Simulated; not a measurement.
# CH₅BrOSn: Born-Oppenheimer dynamics

What does CH₅BrOSn do in its first 15 fs at constant energy, with the temperature set to 1500 K?

Computed with an electronic-structure code, Gaussian basis. Level: r2SCAN/def2-SVP.

## Step 1: The geometry

The structure was relaxed beforehand with PBE0-D4 in a triple-zeta def2 set. Sn takes the def2 core potential; no spin-orbit term is included.

SMILES `C[O][SnH2][Br]`, 9 atoms, charge 0, spin multiplicity 1.

Atoms are counted from 1 here; the program's logs count them from 0.

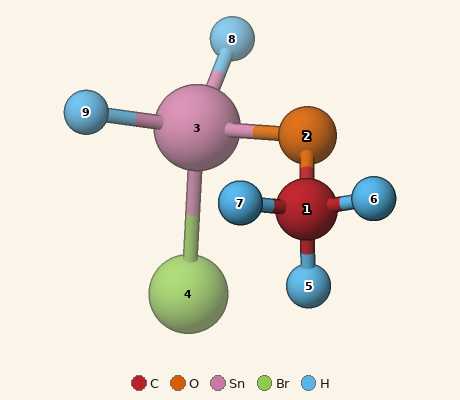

The structure; carbon red, oxygen orange, tin pink, bromine green, hydrogen blue; atoms are numbered from 1 in the order of the file.

Coordinates:

```mol
CH5BrOSn
  3D, bonds by distance, orders not assigned

  9  8  0  0  0  0  0  0  0  0999 V2000
   -0.6681    0.0064   -1.3131 C   0  0
    0.2922   -0.7314   -0.5945 O   0  0
    0.6689   -0.3009    1.2705 Sn  0  0
    1.3882    2.0722    1.3162 Br  0  0
   -0.3895    1.0629   -1.4095 H   0  0
   -0.7368   -0.4198   -2.3173 H   0  0
   -1.6653   -0.0460   -0.8550 H   0  0
    1.9679   -1.2957    1.7075 H   0  0
   -0.7691   -0.3943    2.1783 H   0  0
  1  2  8  0
  2  3  8  0
  3  4  8  0
  1  5  8  0
  1  6  8  0
  1  7  8  0
  3  8  8  0
  3  9  8  0
M  END
```

## Step 2: Dynamics

The input, in.yaml:

```yaml
crystal:
  periodic: [false, false, false]
  atoms:
    - {symbol: C, position_ang: [-0.668105, 0.006445, -1.313067]}
    - {symbol: O, position_ang: [0.292237, -0.731433, -0.594497]}
    - {symbol: Sn, position_ang: [0.668931, -0.300897, 1.270462]}
    - {symbol: Br, position_ang: [1.388203, 2.072220, 1.316215]}
    - {symbol: H, position_ang: [-0.389467, 1.062863, -1.409474]}
    - {symbol: H, position_ang: [-0.736805, -0.419825, -2.317334]}
    - {symbol: H, position_ang: [-1.665285, -0.045961, -0.855030]}
    - {symbol: H, position_ang: [1.967899, -1.295660, 1.707530]}
    - {symbol: H, position_ang: [-0.769107, -0.394253, 2.178296]}
basis:
  gaussian: {orbitals: def2-SVP}
magnetization: {spin_polarized: true, initial_magnetization: 0}
hamiltonian: {xc: {name: r2SCAN}}
md: {timestep: 0.5 fs, n_steps: 30, ensemble: nve, temperature: 1500, initial_velocities: maxwell_boltzmann, seed: 353}
```

Command:

```bash
> dft run in.yaml --threads 4 --pin off --events-out ev --progress --plain --max-ram 10444MiB
```

Output:

```text
Functional definition: r2SCAN
  name "r2SCAN"
  cite "Furness, Kaplan, Ning, Perdew & Sun, J. Phys. Chem. Lett. 11, 8208 (2020) doi:10.1021/acs.jpclett.0c02405"
  cite "Furness, Kaplan, Ning, Perdew & Sun, J. Phys. Chem. Lett. 11, 9248 (2020) doi:10.1021/acs.jpclett.0c03077"
  parent r2scan
  parameter k0 = 0.174
  parameter k1 = 0.065
  parameter a1 = 4.9479
  exchange = r2scan_x(k0 = k0, k1 = k1, a1 = a1)
  correlation = r2scan_c
1227 factors; their error is unknown
mean field evaluation 1: about -79027.5886 eV, gradient 3.6e1 eV
mean field evaluation 2: about -78967.4889 eV, gradient 1.1e2 eV
mean field evaluation 4: about -79033.1102 eV, gradient 8.5e0 eV
mean field evaluation 8: about -79033.3975 eV, gradient 1.4e-1 eV
mean field evaluation 16: about -79033.3242 eV, gradient 5.0e-5 eV
mean field -79033.32416553 eV, -2904.4210923719 hartree, gradient 5.0e-5 eV, S^2 0.000000; 0 other end points of the search recorded, 0 dependent functions left out
the calculation of the forces begins
reference -79033.32417860 eV, -2904.4210928522 hartree; 38, 38 occupied and 73, 73 virtual orbitals, 1227 factors
md step     0: t =     0.00 fs  T =  1500.0 K  F+E_penalty+E_count = -79033.32416553 eV  E_kin = 1.357230 eV  conserved = -79031.96693554 eV  (31 SCF iters)
these checks for a lower state are left out or cut short: starts, cluster_reference, orbital_swaps, neighbouring_geometries, increment
1227 factors; their error is unknown
mean field -79033.31102066 eV, -2904.4206093069 hartree, gradient 8.1e-6 eV, S^2 0.000000; 0 other end points of the search recorded, 0 dependent functions left out
the calculation of the forces begins
reference -79033.31103371 eV, -2904.4206097864 hartree; 38, 38 occupied and 73, 73 virtual orbitals, 1227 factors
md step     1: t =     0.50 fs  T =  1485.8 K  F+E_penalty+E_count = -79033.31102066 eV  E_kin = 1.344424 eV  conserved = -79031.96659631 eV  (33 SCF iters)
these checks for a lower state are left out or cut short: starts, cluster_reference, orbital_swaps, neighbouring_geometries, increment
1227 factors; their error is unknown
mean field -79033.26436085 eV, -2904.4188945905 hartree, gradient 1.0e-5 eV, S^2 0.000000; 0 other end points of the search recorded, 0 dependent functions left out
the calculation of the forces begins
reference -79033.26437388 eV, -2904.4188950694 hartree; 38, 38 occupied and 73, 73 virtual orbitals, 1227 factors
md step     2: t =     1.00 fs  T =  1435.2 K  F+E_penalty+E_count = -79033.26436085 eV  E_kin = 1.298577 eV  conserved = -79031.96578354 eV  (34 SCF iters)
[... from here on, the SCF cycles and remarks between the steps are left out ...]
md step     3: t =     1.50 fs  T =  1361.1 K  F+E_penalty+E_count = -79033.19638227 eV  E_kin = 1.231566 eV  conserved = -79031.96481602 eV  (34 SCF iters)
md step     4: t =     2.00 fs  T =  1279.6 K  F+E_penalty+E_count = -79033.12183383 eV  E_kin = 1.157815 eV  conserved = -79031.96401872 eV  (35 SCF iters)
md step     5: t =     2.50 fs  T =  1204.1 K  F+E_penalty+E_count = -79033.05305166 eV  E_kin = 1.089462 eV  conserved = -79031.96358992 eV  (34 SCF iters)
md step     6: t =     3.00 fs  T =  1142.1 K  F+E_penalty+E_count = -79032.99688296 eV  E_kin = 1.033357 eV  conserved = -79031.96352635 eV  (34 SCF iters)
md step     7: t =     3.50 fs  T =  1095.1 K  F+E_penalty+E_count = -79032.95458604 eV  E_kin = 0.990912 eV  conserved = -79031.96367442 eV  (35 SCF iters)
md step     8: t =     4.00 fs  T =  1061.2 K  F+E_penalty+E_count = -79032.92401167 eV  E_kin = 0.960151 eV  conserved = -79031.96386078 eV  (35 SCF iters)
md step     9: t =     4.50 fs  T =  1036.9 K  F+E_penalty+E_count = -79032.90217904 eV  E_kin = 0.938181 eV  conserved = -79031.96399774 eV  (36 SCF iters)
md step    10: t =     5.00 fs  T =  1019.7 K  F+E_penalty+E_count = -79032.88669849 eV  E_kin = 0.922604 eV  conserved = -79031.96409439 eV  (35 SCF iters)
md step    11: t =     5.50 fs  T =  1007.5 K  F+E_penalty+E_count = -79032.87577725 eV  E_kin = 0.911571 eV  conserved = -79031.96420599 eV  (35 SCF iters)
md step    12: t =     6.00 fs  T =   998.2 K  F+E_penalty+E_count = -79032.86753012 eV  E_kin = 0.903166 eV  conserved = -79031.96436423 eV  (36 SCF iters)
md step    13: t =     6.50 fs  T =   989.2 K  F+E_penalty+E_count = -79032.85959011 eV  E_kin = 0.895055 eV  conserved = -79031.96453518 eV  (36 SCF iters)
md step    14: t =     7.00 fs  T =   978.2 K  F+E_penalty+E_count = -79032.84967626 eV  E_kin = 0.885065 eV  conserved = -79031.96461141 eV  (35 SCF iters)
md step    15: t =     7.50 fs  T =   964.5 K  F+E_penalty+E_count = -79032.83717020 eV  E_kin = 0.872702 eV  conserved = -79031.96446864 eV  (35 SCF iters)
md step    16: t =     8.00 fs  T =   951.3 K  F+E_penalty+E_count = -79032.82481267 eV  E_kin = 0.860729 eV  conserved = -79031.96408345 eV  (35 SCF iters)
md step    17: t =     8.50 fs  T =   945.1 K  F+E_penalty+E_count = -79032.81882202 eV  E_kin = 0.855185 eV  conserved = -79031.96363743 eV  (33 SCF iters)
md step    18: t =     9.00 fs  T =   953.3 K  F+E_penalty+E_count = -79032.82601147 eV  E_kin = 0.862529 eV  conserved = -79031.96348217 eV  (35 SCF iters)
md step    19: t =     9.50 fs  T =   977.7 K  F+E_penalty+E_count = -79032.84858250 eV  E_kin = 0.884684 eV  conserved = -79031.96389804 eV  (35 SCF iters)
md step    20: t =    10.00 fs  T =  1011.6 K  F+E_penalty+E_count = -79032.88014893 eV  E_kin = 0.915328 eV  conserved = -79031.96482129 eV  (35 SCF iters)
md step    21: t =    10.50 fs  T =  1039.9 K  F+E_penalty+E_count = -79032.90678823 eV  E_kin = 0.940953 eV  conserved = -79031.96583557 eV  (34 SCF iters)
md step    22: t =    11.00 fs  T =  1046.4 K  F+E_penalty+E_count = -79032.91321493 eV  E_kin = 0.946770 eV  conserved = -79031.96644461 eV  (34 SCF iters)
md step    23: t =    11.50 fs  T =  1021.0 K  F+E_penalty+E_count = -79032.89020784 eV  E_kin = 0.923846 eV  conserved = -79031.96636179 eV  (32 SCF iters)
md step    24: t =    12.00 fs  T =   965.3 K  F+E_penalty+E_count = -79032.83901451 eV  E_kin = 0.873392 eV  conserved = -79031.96562236 eV  (33 SCF iters)
md step    25: t =    12.50 fs  T =   891.2 K  F+E_penalty+E_count = -79032.77089923 eV  E_kin = 0.806365 eV  conserved = -79031.96453428 eV  (34 SCF iters)
md step    26: t =    13.00 fs  T =   816.7 K  F+E_penalty+E_count = -79032.70253143 eV  E_kin = 0.739008 eV  conserved = -79031.96352376 eV  (33 SCF iters)
md step    27: t =    13.50 fs  T =   758.8 K  F+E_penalty+E_count = -79032.64955455 eV  E_kin = 0.686620 eV  conserved = -79031.96293446 eV  (34 SCF iters)
md step    28: t =    14.00 fs  T =   727.7 K  F+E_penalty+E_count = -79032.62135057 eV  E_kin = 0.658471 eV  conserved = -79031.96287914 eV  (33 SCF iters)
md step    29: t =    14.50 fs  T =   725.0 K  F+E_penalty+E_count = -79032.61921238 eV  E_kin = 0.655978 eV  conserved = -79031.96323476 eV  (34 SCF iters)
these checks for a lower state are left out or cut short: starts, cluster_reference, orbital_swaps, neighbouring_geometries, increment
1227 factors; their error is unknown
mean field -79032.63799901 eV, -2904.3958762175 hartree, gradient 9.2e-6 eV, S^2 0.000000; 0 other end points of the search recorded, 0 dependent functions left out
the calculation of the forces begins
reference -79032.63801217 eV, -2904.3958767010 hartree; 38, 38 occupied and 73, 73 virtual orbitals, 1227 factors
1227 factors; their error is unknown
mean field evaluation 256: about -79032.7119 eV, gradient 1.6e-1 eV
mean field -79032.63799901 eV, -2904.3958762175 hartree, gradient 9.2e-6 eV, S^2 0.000000; 1 other end points of the search recorded, 0 dependent functions left out
the calculation of the forces begins
reference -79032.63801217 eV, -2904.3958767010 hartree; 38, 38 occupied and 73, 73 virtual orbitals, 1227 factors
md step    30: t =    15.00 fs  T =   745.1 K  F+E_penalty+E_count = -79032.63799901 eV  E_kin = 0.674222 eV  conserved = -79031.96377682 eV  (32 SCF iters)
Total energy: -79032.63801217 eV, -2904.3958767010 hartree
Atom 0 at    -0.560260     0.116990    -1.255320 Å, force    -1.632991    -1.387734    -0.506921 eV/Å
Atom 1 at     0.153143    -0.901757    -0.551017 Å, force     0.177346     0.912136    -1.147526 eV/Å
Atom 2 at     0.680154    -0.320817     1.268184 Å, force    -1.306364     1.172987    -0.720737 eV/Å
Atom 3 at     1.382301     2.113161     1.308242 Å, force     0.133791    -0.415351     0.023477 eV/Å
Atom 4 at    -0.395775     1.093476    -0.799133 Å, force    -0.375673     0.575598     0.129323 eV/Å
Atom 5 at    -0.237942     0.245488    -2.325633 Å, force    -0.038291    -0.461120     0.561716 eV/Å
Atom 6 at    -1.710042    -0.171384    -1.268336 Å, force     1.850467     0.800594    -0.013717 eV/Å
Atom 7 at     1.719861    -1.498735     1.436912 Å, force     1.661808    -1.327906     0.794231 eV/Å
Atom 8 at    -0.900152    -0.274934     1.782253 Å, force    -0.470092     0.130796     0.880154 eV/Å
Dipole moment:    -0.031690    -0.153552     0.319598 e Å
```

Run time: 2.3 min. Hardware: 4 threads of Arm Neoverse V1, shared host.

## Step 3: Frames and traces

Every 2 steps, with energies from the start:

```tsv
time (fs)	T (K)	potential (meV)	conserved (meV)	Sn3–H8 (Å)
0.0	1500	0.0	0.00	1.693
1.0	1435	59.8	1.15	1.745
2.0	1280	202.3	2.92	1.792
3.0	1142	327.3	3.41	1.831
4.0	1061	400.2	3.08	1.856
5.0	1020	437.5	2.84	1.868
6.0	998	456.6	2.57	1.864
7.0	978	474.5	2.32	1.844
8.0	951	499.4	2.85	1.811
9.0	953	498.2	3.45	1.767
10.0	1012	444.0	2.11	1.715
11.0	1046	411.0	0.49	1.662
12.0	965	485.2	1.31	1.615
13.0	817	621.6	3.41	1.582
14.0	728	702.8	4.06	1.570
15.0	745	686.2	3.16	1.580
```

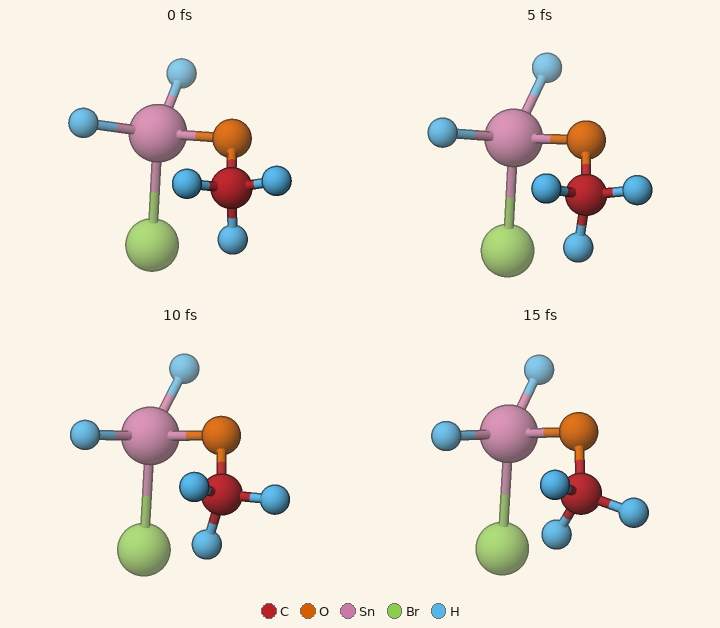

Four frames; sticks are those of the first frame.

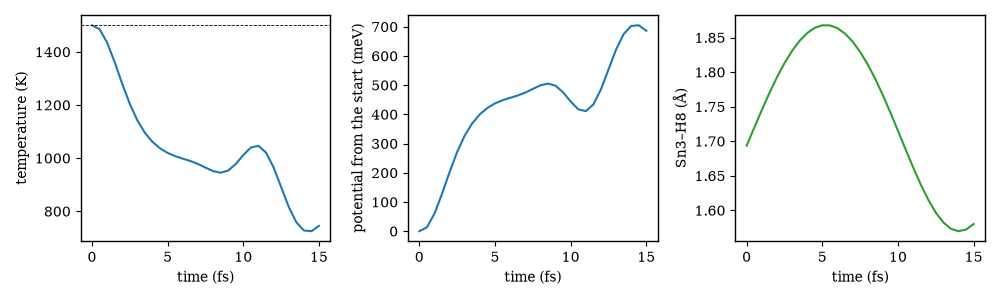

Temperature (the set value dashed), potential energy and the bond that swings most.

Positions (Å) and forces (eV/Å) at 15.0 fs:

```xyz
9

C    -0.560    0.117   -1.255   -1.633   -1.388   -0.507
O     0.153   -0.902   -0.551    0.177    0.912   -1.148
Sn    0.680   -0.321    1.268   -1.306    1.173   -0.721
Br    1.382    2.113    1.308    0.134   -0.415    0.023
H    -0.396    1.093   -0.799   -0.376    0.576    0.129
H    -0.238    0.245   -2.326   -0.038   -0.461    0.562
H    -1.710   -0.171   -1.268    1.850    0.801   -0.014
H     1.720   -1.499    1.437    1.662   -1.328    0.794
H    -0.900   -0.275    1.782   -0.470    0.131    0.880
```

## Step 4: Summary of results

| quantity | value |
| --- | --- |
| length | 30 steps of 0.5 fs |
| temperature, first and last frame | 1500, 745 K |
| temperature, second half | mean 909 K, from 725 to 1046 K |
| swing of the potential | 705 meV |
| largest change of the conserved energy | 4.06 meV |
| range of Sn3–H8 | 1.570 to 1.868 Å |

In words: The temperature starts at 1500 K and ranges from 725 to 1500 K; in so small a system it swings widely. The conserved energy moves by 4.06 meV, 0.6 % of the potential's swing, so the step is short enough for this stretch. Sn3–H8 swings most, by 0.30 Å; no bond breaks. A run of 15 fs gives no averages.
